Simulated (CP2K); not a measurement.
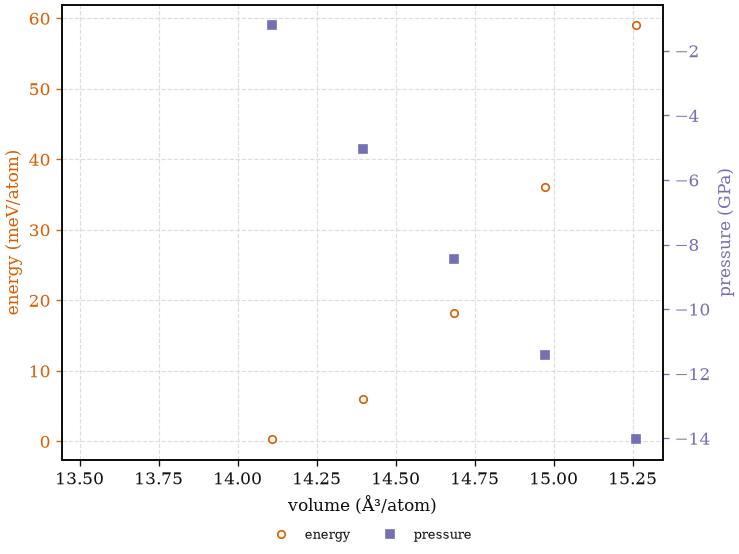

Plotted: energy and pressure against volume for ZnPt, space group P4/mmm (No. 123).

Cell as given: a = 2.864 Å, b = 2.864 Å, c = 3.510 Å, α = 90.00°, β = 90.00°, γ = 90.00°; 2 atoms.

Computed with CP2K 2026.2: DFT in Gaussian orbitals with a plane-wave density, no spin polarisation; energies at scaled volumes of the given cell, shape and fractions fixed, counted from the fit's minimum, third-order Birch-Murnaghan fit. Level: PBEsol.

| setting | value |
| --- | --- |
| k mesh | 9×9×8 |
| occupations | Fermi–Dirac |
| smearing width | 0.05 eV |
| potentials | GTH PBE with UZH TZVP basis |
| density cutoff | 6123 eV |
| program settings | ngrids 5, basis sets Pt TZVP-MOLOPT-PBE-GTH-q18, basis sets Zn TZVP-MOLOPT-PBE-GTH-q12, cutoff ry 450 Ry, rel cutoff ry 60 Ry |

The points at volume 13.53 Å³/atom and 13.82 Å³/atom are left out of the plot. What values does the calculation give there?

```json
{"volume (Å³/atom)": "13.53", "energy (meV/atom)": "11.86", "pressure (GPa)": "8.14"}
{"volume (Å³/atom)": "13.82", "energy (meV/atom)": "1.97", "pressure (GPa)": "3.15"}
```

Keep in mind: spin-orbit coupling left out, heavy elements; shape and atomic fractions are frozen while scaling, which makes layered, chain and framework solids too stiff.

Time and hardware: the PBEsol equation of state behind this (2 atoms in its input) needed 12 min (wall time) on one thread of Arm Neoverse V2. The host was shared, so the time is rough.
